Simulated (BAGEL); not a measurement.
# C2H2F2 (vinylidene fluoride): HF/aug-cc-pVDZ (density fitting with qzvpp-jkfit)

What is the energy change on altering one bond length of C2H2F2 (vinylidene fluoride) at HF/aug-cc-pVDZ (density fitting with qzvpp-jkfit)? 

The calculation is run with BAGEL 1.2.2.

**Experimental background.**

NIST CCCBDB quotes, for the gas: dipole moment 1.38 D.

The results are compared with them further down.

## 1. The molecule

C2H2F2: 6 atoms, total charge 0, spin state singlet. As SMILES, `C=C(F)F`. Geometry: relaxed at PBE0-D4/def2-TZVP.

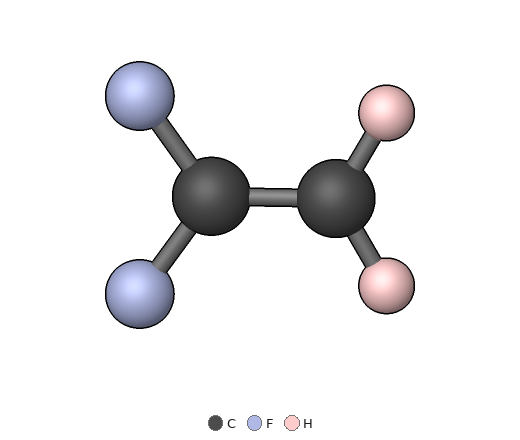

The structure, seen from a chosen angle (carbon dark grey, fluorine light blue, hydrogen pink).

## 2. A single-point energy at HF/aug-cc-pVDZ (density fitting with qzvpp-jkfit)

File input.json:

```json
{ "bagel" : [

{
  "title" : "molecule",
  "basis" : "aug-cc-pvdz.json",
  "df_basis" : "qzvpp-jkfit",
  "angstrom" : "true",
  "geometry" : [
    { "atom" : "C", "xyz" : [   -0.115900,    0.471000,   -0.544400 ] },
    { "atom" : "C", "xyz" : [    0.105000,   -0.394600,    0.420100 ] },
    { "atom" : "F", "xyz" : [   -0.454900,   -0.363600,    1.607600 ] },
    { "atom" : "F", "xyz" : [    0.919200,   -1.422100,    0.343000 ] },
    { "atom" : "H", "xyz" : [    0.394200,    0.360600,   -1.488400 ] },
    { "atom" : "H", "xyz" : [   -0.805600,    1.284800,   -0.384200 ] }
  ]
},
{
  "title" : "hf"
},
{
  "title" : "print",
  "file" : "orbitals.molden",
  "orbitals" : "true"
}

]}
```

The basis set aug-cc-pVDZ is read from a file made from the Basis Set Exchange's data (not shown).

Command:

```
$ BAGEL_NUM_THREADS=1 BAGEL input.json > input.out
```

Output:

```text
* using 1 threads per process

  ===============================================================
  ===============================================================

  *** Geometry ***

  { "atom" : "C", "xyz" : [     -0.219019,      0.890061,     -1.028767 ] },
  { "atom" : "C", "xyz" : [      0.198421,     -0.745686,      0.793874 ] },
  { "atom" : "F", "xyz" : [     -0.859636,     -0.687104,      3.037924 ] },
  { "atom" : "F", "xyz" : [      1.737036,     -2.687380,      0.648176 ] },
  { "atom" : "H", "xyz" : [      0.744930,      0.681435,     -2.812668 ] },
  { "atom" : "H", "xyz" : [     -1.522363,      2.427920,     -0.726033 ] },

  Number of auxiliary basis functions:      340

  Since a DF basis is specified, we compute 2- and 3-index integrals:
    o Being stored without compression. Storage requirement is 0.033 GB

  Number of basis functions:      110
  Number of electrons      :       32

    * METHOD: MOLECULE                             0.15

  *** RHF ***

  === Nuclear Repulsion ===
   118.2531916271

      * DIIS with orbital gradients will be used.

  === RHF iteration (aug-cc-pvdz.json) ===
      0       -275.53764311          0.01555799           0.04
      1       -275.71478369          0.00997109           0.04
      2       -275.77421107          0.00171108           0.04
      3       -275.77629227          0.00065365           0.04
      4       -275.77659431          0.00016294           0.04
      5       -275.77662397          0.00005960           0.04
      6       -275.77662817          0.00003570           0.04
      7       -275.77662932          0.00000452           0.04
      8       -275.77662935          0.00000100           0.04
      9       -275.77662935          0.00000033           0.04
     10       -275.77662935          0.00000010           0.04
     11       -275.77662935          0.00000003           0.04
     12       -275.77662935          0.00000001           0.04
    * SCF iteration converged.

    * Permanent dipole moment:
           (    0.099111,    -0.388272,     0.432670) a.u.

    * METHOD: HF                                   0.64

    * METHOD: PRINT                                0.03

  ===============================================================
```

Run time: 0.95 s. Hardware: 1 thread of Arm Neoverse V1, shared host; peak memory 0.1 GiB.

## 3. The distorted shape at the same level

File input.json:

```json
{ "bagel": [

{
  "title": "molecule",
  "basis": "aug-cc-pvdz.json",
  "df_basis": "qzvpp-jkfit",
  "angstrom": true,
  "geometry": [
    { "atom": "C", "xyz": [    0.052064,    0.461700,   -0.900636 ] },
    { "atom": "C", "xyz": [    0.272964,   -0.403900,    0.063864 ] },
    { "atom": "F", "xyz": [   -0.454900,   -0.363600,    1.607600 ] },
    { "atom": "F", "xyz": [    1.087164,   -1.431400,   -0.013236 ] },
    { "atom": "H", "xyz": [    0.562164,    0.351300,   -1.844636 ] },
    { "atom": "H", "xyz": [   -0.637636,    1.275500,   -0.740436 ] }
  ]
},
{ "title": "hf" },
{ "title": "print", "file": "orbitals.molden", "orbitals": true }

]}
```

The basis set aug-cc-pVDZ is read from a file made from the Basis Set Exchange's data (not shown).

Command:

```
$ BAGEL_NUM_THREADS=1 BAGEL input.json > input.out
```

Output:

```text
* using 1 threads per process

  ===============================================================
  ===============================================================

  *** Geometry ***

  { "atom" : "C", "xyz" : [      0.098387,      0.872487,     -1.701955 ] },
  { "atom" : "C", "xyz" : [      0.515827,     -0.763260,      0.120685 ] },
  { "atom" : "F", "xyz" : [     -0.859636,     -0.687104,      3.037924 ] },
  { "atom" : "F", "xyz" : [      2.054442,     -2.704954,     -0.025012 ] },
  { "atom" : "H", "xyz" : [      1.062336,      0.663861,     -3.485857 ] },
  { "atom" : "H", "xyz" : [     -1.204957,      2.410346,     -1.399221 ] },

  Number of auxiliary basis functions:      340

  Since a DF basis is specified, we compute 2- and 3-index integrals:
    o Being stored without compression. Storage requirement is 0.033 GB

  Number of basis functions:      110
  Number of electrons      :       32

    * METHOD: MOLECULE                             0.14

  *** RHF ***

  === Nuclear Repulsion ===
   108.6187861241

      * DIIS with orbital gradients will be used.

  === RHF iteration (aug-cc-pvdz.json) ===
      0       -275.39546198          0.01771337           0.04
      1       -275.55180876          0.01533572           0.04
      2       -275.69717690          0.00227535           0.04
      3       -275.70150767          0.00102342           0.04
      4       -275.70255610          0.00032285           0.04
      5       -275.70267226          0.00015827           0.04
      6       -275.70270171          0.00005182           0.04
      7       -275.70270586          0.00001409           0.04
      8       -275.70270602          0.00000643           0.04
      9       -275.70270605          0.00000211           0.04
     10       -275.70270605          0.00000105           0.04
     11       -275.70270606          0.00000039           0.04
     12       -275.70270606          0.00000017           0.04
     13       -275.70270606          0.00000007           0.04
     14       -275.70270606          0.00000003           0.04
     15       -275.70270606          0.00000001           0.04
    * SCF iteration converged.

    * Permanent dipole moment:
           (   -0.187305,    -0.493922,     1.244167) a.u.

    * METHOD: HF                                   0.76

    * METHOD: PRINT                                0.03

  ===============================================================
```

Run time: 1.1 s. Hardware: 1 thread of Arm Neoverse V1, shared host; peak memory 0.1 GiB.

## 4. What came out

At HF/aug-cc-pVDZ (density fitting with qzvpp-jkfit):

```
                                                         quantity          value
                                        first shape: total energy  -275.77663 Eh
                                       first shape: dipole moment         1.50 D
                                         first shape: HOMO energy      -10.71 eV
                                         first shape: LUMO energy        1.02 eV
                                       first shape: HOMO–LUMO gap       11.73 eV
                                    distorted shape: total energy  -275.70271 Eh
                                   distorted shape: dipole moment         3.44 D
                                     distorted shape: HOMO energy      -11.75 eV
                                     distorted shape: LUMO energy        0.83 eV
                                   distorted shape: HOMO–LUMO gap       12.59 eV
energy change with the C2–F3 bond stretched from 1.313 to 1.707 Å       2.012 eV
```

**Reading.** With the C2–F3 bond stretched from 1.313 to 1.707 Å the energy rises by 2.01 eV (194 kJ/mol). The first shape isn't relaxed at this level, so the change isn't measured from a minimum. Experiment gives 1.38 D for the dipole moment (NIST CCCBDB), so the computed value is 0.12 D (9 %) too high.
